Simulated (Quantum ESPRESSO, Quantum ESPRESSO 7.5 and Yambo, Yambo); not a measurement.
## Quasiparticle gap of RbBr (Fm-3m) in Yambo

Wanted: ground state, empty states, screening and self-energy for RbBr (Fm-3m).

Main program and level: Quantum ESPRESSO 7.5 and Yambo 5.3.0; PBE and many-body steps on it, plane waves.

The database entry behind the starting cell differs from later determinations by our own check (about 0.5 % short), so it need not match the best structure at ambient conditions.

**1. The starting structure**

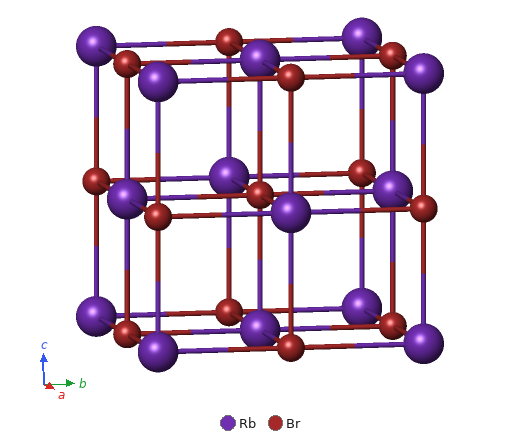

The starting structure, seen slightly off an axis (rubidium purple, bromine red). This picture shows the conventional cell, with its axes. Some periodic images of atoms are drawn too.

The cell and positions come from the Crystallography Open Database and are kept as given unless a step says otherwise.

**2. Ground state**

This step: Quantum ESPRESSO 7.5; DFT, PBE, plane waves, norm-conserving pseudopotentials.

The ground-state density comes first.

The input, pw.in:

```
&control
  calculation = 'scf'
  prefix = 'x'
  outdir = 'o'
  pseudo_dir = 'pseudo'
/
&system
  ibrav = 0
  nat = 2
  ntyp = 2
  ecutwfc = 76.0
  nbnd = 18
  force_symmorphic = .true.
/
&electrons
  conv_thr = 1e-10
  electron_maxstep = 80
  mixing_beta = 0.5
/
ATOMIC_SPECIES
  Rb 85.468 Rb.upf
  Br 79.904 Br.upf
CELL_PARAMETERS angstrom
  0.0000000000 3.4270000000 3.4270000000
  3.4270000000 0.0000000000 3.4270000000
  3.4270000000 3.4270000000 -0.0000000000
ATOMIC_POSITIONS crystal
  Rb 0.0000000000 0.0000000000 0.0000000000
  Br 0.5000000000 0.5000000000 0.5000000000
K_POINTS automatic
  6 6 6 0 0 0
```

Launch:

```bash
$ OMP_NUM_THREADS=1 mpirun -n 4 pw.x -nk 4 -in pw.in > pw.out
```

What it wrote:

```text
Program PWSCF v.7.5 starts

     This program is part of the open-source Quantum ESPRESSO suite
     for quantum simulation of materials; please cite
         "P. Giannozzi et al., J. Phys.:Condens. Matter 21 395502 (2009);
         "P. Giannozzi et al., J. Phys.:Condens. Matter 29 465901 (2017);
         "P. Giannozzi et al., J. Chem. Phys. 152 154105 (2020);
     in publications or presentations arising from this work. More details at
     Message from routine setup:
     using ibrav=0 with symmetry is DISCOURAGED, use correct ibrav instead

     G-vector sticks info

     bravais-lattice index     =            0
     lattice parameter (alat)  =       9.1586  a.u.
     unit-cell volume          =     543.2114 (a.u.)^3
     number of atoms/cell      =            2
     number of atomic types    =            2
     number of electrons       =        26.00
     number of Kohn-Sham states=           18
     kinetic-energy cutoff     =      76.0000  Ry
     charge density cutoff     =     304.0000  Ry
     scf convergence threshold =      1.0E-10
     mixing beta               =       0.5000
     number of iterations used =            8  plain     mixing
     Exchange-correlation= PBE
                           (   1   4   3   4   0   0   0)

     celldm(1)=   9.158576  celldm(2)=   0.000000  celldm(3)=   0.000000
     celldm(4)=   0.000000  celldm(5)=   0.000000  celldm(6)=   0.000000

     crystal axes: (cart. coord. in units of alat)
               a(1) = (   0.000000   0.707107   0.707107 )
               a(2) = (   0.707107   0.000000   0.707107 )
               a(3) = (   0.707107   0.707107  -0.000000 )

     reciprocal axes: (cart. coord. in units 2 pi/alat)
               b(1) = ( -0.707107  0.707107  0.707107 )
               b(2) = (  0.707107 -0.707107  0.707107 )
               b(3) = (  0.707107  0.707107 -0.707107 )
     Pseudo is Norm-conserving + core correction, Zval =  9.0
     Generated using ONCVPSP code by D. R. Hamann
     Using radial grid of 2308 points,  6 beta functions with:
     Pseudo is Norm-conserving + core correction, Zval = 17.0
     Generated using ONCVPSP code by D. R. Hamann
     Using radial grid of 1098 points,  6 beta functions with:
     Rb                9.00    85.46800     Rb( 1.00)
     Br               17.00    79.90400     Br( 1.00)

     48 Sym. Ops., with inversion, found

   Cartesian axes

     site n.     atom                  positions (alat units)
         1        Rb     tau(   1) = (   0.0000000   0.0000000   0.0000000  )
         2        Br     tau(   2) = (   0.7071068   0.7071068   0.7071068  )

     number of k points=    16
                       cart. coord. in units 2pi/alat
        k(    1) = (   0.0000000   0.0000000   0.0000000), wk =   0.0092593
        k(    2) = (   0.1178511   0.1178511  -0.1178511), wk =   0.0740741
        k(    3) = (   0.2357023   0.2357023  -0.2357023), wk =   0.0740741
        k(    4) = (  -0.3535534  -0.3535534   0.3535534), wk =   0.0370370
        k(    5) = (   0.2357023   0.0000000  -0.0000000), wk =   0.0555556
        k(    6) = (   0.3535534   0.1178511  -0.1178511), wk =   0.2222222
        k(    7) = (  -0.2357023  -0.4714045   0.4714045), wk =   0.2222222
        k(    8) = (  -0.1178511  -0.3535534   0.3535534), wk =   0.2222222
        k(    9) = (   0.0000000  -0.2357023   0.2357023), wk =   0.1111111
        k(   10) = (   0.4714045   0.0000000  -0.0000000), wk =   0.0555556
     [... 4 further rows ...]
        k(   15) = (  -0.1178511  -0.3535534   0.5892557), wk =   0.2222222
        k(   16) = (  -0.7071068   0.2357023   0.0000000), wk =   0.1111111

     Dense  grid:    48671 G-vectors     FFT dimensions: (  54,  54,  54)

     Initial potential from superposition of free atoms

     starting charge      25.9752, renormalised to      26.0000
     Starting wfcs are   14 randomized atomic wfcs +    4 random wfcs

     per-process dynamical memory:    42.0 Mb

     Self-consistent Calculation

     iteration #  1     ecut=    76.00 Ry     beta= 0.50

     Threshold (ethr) on eigenvalues was too large:
     Diagonalizing with lowered threshold

     total energy              =    -325.15258804 Ry
     estimated scf accuracy    <       0.04918918 Ry

     iteration #  2     ecut=    76.00 Ry     beta= 0.50

     total energy              =    -325.16242894 Ry
     estimated scf accuracy    <       0.00291083 Ry

     iteration #  3     ecut=    76.00 Ry     beta= 0.50

     total energy              =    -325.16295240 Ry
     estimated scf accuracy    <       0.00065592 Ry

     iteration #  4     ecut=    76.00 Ry     beta= 0.50

     total energy              =    -325.16304432 Ry
     estimated scf accuracy    <       0.00002130 Ry

     iteration #  5     ecut=    76.00 Ry     beta= 0.50

     total energy              =    -325.16305109 Ry
     estimated scf accuracy    <       0.00000826 Ry

     iteration #  6     ecut=    76.00 Ry     beta= 0.50

     total energy              =    -325.16305317 Ry
     estimated scf accuracy    <       0.00000010 Ry

     iteration #  7     ecut=    76.00 Ry     beta= 0.50

     total energy              =    -325.16305322 Ry
     estimated scf accuracy    <          2.6E-09 Ry

     iteration #  8     ecut=    76.00 Ry     beta= 0.50

     total energy              =    -325.16305322 Ry
     estimated scf accuracy    <          2.4E-09 Ry

     iteration #  9     ecut=    76.00 Ry     beta= 0.50

     total energy              =    -325.16305323 Ry
     estimated scf accuracy    <          2.6E-10 Ry

     iteration # 10     ecut=    76.00 Ry     beta= 0.50

     End of self-consistent calculation

          k = 0.0000 0.0000 0.0000 (  5985 PWs)   bands (ev):

   -55.9828 -55.9828 -55.9808 -55.9808 -55.9808 -22.2901 -10.0526  -6.3615
    -6.3615  -6.3615   2.1322   2.1322   2.1322   6.4965   9.4189   9.4189
     9.4189  10.3081

          k = 0.1179 0.1179-0.1179 (  6099 PWs)   bands (ev):

   -55.9828 -55.9828 -55.9808 -55.9808 -55.9808 -22.2877 -10.0634  -6.3634
    -6.3634  -6.3495   1.8288   2.0377   2.0377   7.1363   9.2855   9.7469
     9.7469  10.7146

          k = 0.2357 0.2357-0.2357 (  6084 PWs)   bands (ev):

   -55.9828 -55.9828 -55.9808 -55.9808 -55.9808 -22.2830 -10.0847  -6.3672
    -6.3672  -6.3258   1.3478   1.8610   1.8610   8.3844   9.4406  10.6605
    10.6605  11.7308

          k =-0.3536-0.3536 0.3536 (  6116 PWs)   bands (ev):

     [... further k-points ...]

     highest occupied, lowest unoccupied level (ev):     2.1322    6.4965

!    total energy              =    -325.16305323 Ry
     estimated scf accuracy    <          5.2E-11 Ry

     The total energy is the sum of the following terms:
     one-electron contribution =    -217.74047561 Ry
     hartree contribution      =     108.04149937 Ry
     xc contribution           =     -58.74476161 Ry
     ewald contribution        =    -156.71931538 Ry

     convergence has been achieved in  10 iterations

     XML data file, charge density, pseudopotentials, collected wavefunctions

=------------------------------------------------------------------------------=
   JOB DONE.
=------------------------------------------------------------------------------=
```

Wall time 13 s (4 MPI ranks of Arm Neoverse V1, shared host); peak memory 0.33 GiB; 51 s of CPU time.

This step gave:

- total energy: -4424.0687 eV
- gap: 4.364 eV
- k of the valence top: 0, 0, 0
- k of the conduction bottom: 0, 0, 0
- least direct gap: 4.364 eV

The gap is direct, at Γ.

**3. Bands along the symmetry lines**

Levels along a band path, at the cheap level, show where the edges lie and whether the meshes to come will hold them.

The input, pw.in:

```
&control
  calculation = 'bands'
  prefix = 'x'
  outdir = 'o'
  pseudo_dir = 'pseudo'
/
&system
  ibrav = 0
  nat = 2
  ntyp = 2
  ecutwfc = 76.0
  nbnd = 19
  force_symmorphic = .true.
/
&electrons
  conv_thr = 1e-9
  electron_maxstep = 80
  diago_full_acc = .true.
  diago_thr_init = 5e-6
/
ATOMIC_SPECIES
  Rb 85.468 Rb.upf
  Br 79.904 Br.upf
CELL_PARAMETERS angstrom
  0.0000000000 3.4270000000 3.4270000000
  3.4270000000 0.0000000000 3.4270000000
  3.4270000000 3.4270000000 -0.0000000000
ATOMIC_POSITIONS crystal
  Rb 0.0000000000 0.0000000000 0.0000000000
  Br 0.5000000000 0.5000000000 0.5000000000
K_POINTS crystal
  50
  0.00000000 0.00000000 0.00000000 1
  0.06250000 0.00000000 0.06250000 1
  0.12500000 0.00000000 0.12500000 1
  0.18750000 0.00000000 0.18750000 1
  0.25000000 0.00000000 0.25000000 1
  0.31250000 0.00000000 0.31250000 1
  0.37500000 0.00000000 0.37500000 1
  0.43750000 0.00000000 0.43750000 1
  0.50000000 0.00000000 0.50000000 1
  0.51562500 0.03125000 0.51562500 1
  0.53125000 0.06250000 0.53125000 1
  0.54687500 0.09375000 0.54687500 1
  0.56250000 0.12500000 0.56250000 1
  0.57812500 0.15625000 0.57812500 1
  0.59375000 0.18750000 0.59375000 1
  0.60937500 0.21875000 0.60937500 1
  0.62500000 0.25000000 0.62500000 1
  0.37500000 0.37500000 0.75000000 1
  0.32812500 0.32812500 0.65625000 1
  0.28125000 0.28125000 0.56250000 1
  0.23437500 0.23437500 0.46875000 1
  0.18750000 0.18750000 0.37500000 1
  0.14062500 0.14062500 0.28125000 1
  0.09375000 0.09375000 0.18750000 1
  0.04687500 0.04687500 0.09375000 1
  0.00000000 0.00000000 0.00000000 1
  0.06250000 0.06250000 0.06250000 1
  0.12500000 0.12500000 0.12500000 1
  0.18750000 0.18750000 0.18750000 1
  0.25000000 0.25000000 0.25000000 1
  0.31250000 0.31250000 0.31250000 1
  0.37500000 0.37500000 0.37500000 1
  0.43750000 0.43750000 0.43750000 1
  0.50000000 0.50000000 0.50000000 1
  0.50000000 0.46875000 0.53125000 1
  0.50000000 0.43750000 0.56250000 1
  0.50000000 0.40625000 0.59375000 1
  0.50000000 0.37500000 0.62500000 1
  0.50000000 0.34375000 0.65625000 1
  0.50000000 0.31250000 0.68750000 1
  0.50000000 0.28125000 0.71875000 1
  0.50000000 0.25000000 0.75000000 1
  0.50000000 0.21875000 0.71875000 1
  0.50000000 0.18750000 0.68750000 1
  0.50000000 0.15625000 0.65625000 1
  0.50000000 0.12500000 0.62500000 1
  0.50000000 0.09375000 0.59375000 1
  0.50000000 0.06250000 0.56250000 1
  0.50000000 0.03125000 0.53125000 1
  0.50000000 0.00000000 0.50000000 1
```

What it wrote:

```text
[banner, memory and clock lines left out]
Program PWSCF v.7.5 starts

     Atomic positions and unit cell read from directory:
     o/x.save/

     Message from routine setup:
     using ibrav=0 with symmetry is DISCOURAGED, use correct ibrav instead

     G-vector sticks info

     bravais-lattice index     =            0
     lattice parameter (alat)  =       9.1586  a.u.
     unit-cell volume          =     543.2114 (a.u.)^3
     number of atoms/cell      =            2
     number of atomic types    =            2
     number of electrons       =        26.00
     number of Kohn-Sham states=           19
     kinetic-energy cutoff     =      76.0000  Ry
     charge density cutoff     =     304.0000  Ry
     Exchange-correlation= PBE
                           (   1   4   3   4   0   0   0)

     celldm(1)=   9.158576  celldm(2)=   0.000000  celldm(3)=   0.000000
     celldm(4)=   0.000000  celldm(5)=   0.000000  celldm(6)=   0.000000

     crystal axes: (cart. coord. in units of alat)
               a(1) = (   0.000000   0.707107   0.707107 )
               a(2) = (   0.707107   0.000000   0.707107 )
               a(3) = (   0.707107   0.707107  -0.000000 )

     reciprocal axes: (cart. coord. in units 2 pi/alat)
               b(1) = ( -0.707107  0.707107  0.707107 )
               b(2) = (  0.707107 -0.707107  0.707107 )
               b(3) = (  0.707107  0.707107 -0.707107 )
     Pseudo is Norm-conserving + core correction, Zval =  9.0
     Generated using ONCVPSP code by D. R. Hamann
     Using radial grid of 2308 points,  6 beta functions with:
     Pseudo is Norm-conserving + core correction, Zval = 17.0
     Generated using ONCVPSP code by D. R. Hamann
     Using radial grid of 1098 points,  6 beta functions with:
     Rb                9.00    85.46800     Rb( 1.00)
     Br               17.00    79.90400     Br( 1.00)

     48 Sym. Ops., with inversion, found

   Cartesian axes

     site n.     atom                  positions (alat units)
         1        Rb     tau(   1) = (   0.0000000   0.0000000   0.0000000  )
         2        Br     tau(   2) = (   0.7071068   0.7071068   0.7071068  )

     number of k points=    50
                       cart. coord. in units 2pi/alat
        k(    1) = (   0.0000000   0.0000000   0.0000000), wk =   0.0400000
        k(    2) = (   0.0000000   0.0883883   0.0000000), wk =   0.0400000
        k(    3) = (   0.0000000   0.1767767   0.0000000), wk =   0.0400000
[...]
[... 38 further rows ...]
        k(   49) = (   0.0441942   0.7071068   0.0000000), wk =   0.0400000
        k(   50) = (   0.0000000   0.7071068   0.0000000), wk =   0.0400000

     Dense  grid:    48671 G-vectors     FFT dimensions: (  54,  54,  54)

     The potential is recalculated from file :
     o/x.save/charge-density

     Starting wfcs are   14 randomized atomic wfcs +    5 random wfcs

     Band Structure Calculation

     End of band structure calculation

          k = 0.0000 0.0000 0.0000 (  5985 PWs)   bands (ev):

   -55.9826 -55.9826 -55.9807 -55.9807 -55.9807 -22.2901 -10.0526  -6.3615
    -6.3615  -6.3615   2.1322   2.1322   2.1322   6.4965   9.4189   9.4189
     9.4189  10.3081  10.3082

          k = 0.0000 0.0884 0.0000 (  6070 PWs)   bands (ev):

   -55.9826 -55.9826 -55.9807 -55.9807 -55.9807 -22.2896 -10.0546  -6.3642
[...]
9.5187  10.3390  10.4338

          k = 0.0000 0.1768 0.0000 (  6066 PWs)   bands (ev):

[...]
9.8118  10.4295  10.7897

          k =-0.0000 0.2652 0.0000 (  6074 PWs)   bands (ev):

[...]
k = 0.0000 0.4419-0.0000 (  6090 PWs)   bands (ev):

[...]
k =-0.0000 0.5303 0.0000 (  6086 PWs)   bands (ev):

[...]
k = 0.0000 0.6187-0.0000 (  6086 PWs)   bands (ev):

[...]
k = 0.4640 0.4640-0.0000 (  6051 PWs)   bands (ev):

[...]
k = 0.3315 0.3315-0.0000 (  6079 PWs)   bands (ev):

[...]
k = 0.3094 0.7071-0.0000 (  6052 PWs)   bands (ev):

[...]
k = 0.2210 0.7071-0.0000 (  6066 PWs)   bands (ev):

[...]
k = 0.1768 0.7071-0.0000 (  6062 PWs)   bands (ev):

[...]
k = 0.0442 0.7071 0.0000 (  6056 PWs)   bands (ev):

[...]
11.3692  11.5546  12.9881

          k = 0.0000 0.7071 0.0000 (  6074 PWs)   bands (ev):

   -55.9826 -55.9826 -55.9807 -55.9807 -55.9807 -22.2780  -9.9993  -6.5435
    -6.4335  -6.4335   1.6599   1.9738   1.9738   7.7485   9.2663  11.3356
    11.3440  11.5759  12.9667

     XML data file, pseudopotentials, collected wavefunctions
```

It took 12 s on 4 MPI ranks; peak memory 0.27 GiB; 49 s of CPU time.

Numbers from this step:

```
gap                        : 4.364 eV
k of the valence top       : 0, 0, 0
k of the conduction bottom : 0, 0, 0
least direct gap           : 4.364 eV
```

The gap is 4.364 eV, as in the run before at this level.

The electronic bands at the labelled points (eV, zero at the top of the highest filled band):

| point | band 10 | band 11 | band 12 | band 13 | band 14 | band 15 | band 16 | band 17 |
| --- | --- | --- | --- | --- | --- | --- | --- | --- |
| Γ | -8.49 | 0.00 | 0.00 | 0.00 | 4.36 | 7.29 | 7.29 | 7.29 |
| X | -8.57 | -0.47 | -0.16 | -0.16 | 5.62 | 7.13 | 9.20 | 9.21 |
| U | -8.52 | -0.49 | -0.41 | -0.26 | 6.35 | 8.13 | 8.16 | 8.87 |
| jump to K | -8.52 | -0.49 | -0.41 | -0.26 | 6.35 | 8.13 | 8.16 | 8.87 |
| Γ | -8.49 | 0.00 | 0.00 | 0.00 | 4.36 | 7.29 | 7.29 | 7.29 |
| L | -8.45 | -0.99 | -0.35 | -0.35 | 6.82 | 7.72 | 9.49 | 9.49 |
| W | -8.48 | -0.49 | -0.35 | -0.35 | 7.09 | 7.09 | 8.27 | 8.62 |
| X | -8.57 | -0.47 | -0.16 | -0.16 | 5.62 | 7.13 | 9.20 | 9.21 |

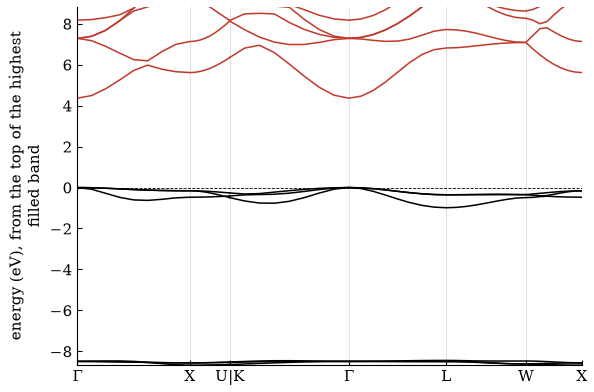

Electronic bands along the path; lines of filled and empty bands in two colours.

(Continued in part 2 of 2.)

[Paths, hosts, dates, memory and timing lines, banners, echoed tables and standing remarks are left out of the program output.]

[Logs are printed without paths, hosts, clocks, repeated set-up lines and the standing remarks that a program may print on its own settings, such as how far it seeks lower states.]

[Runs of the session that timed out or met a known fault of the program may be left out.]

[Hosts, paths, dates, database ids (printed as entryN), source tags and the programs' standing remarks are cut or masked in the printed files.]
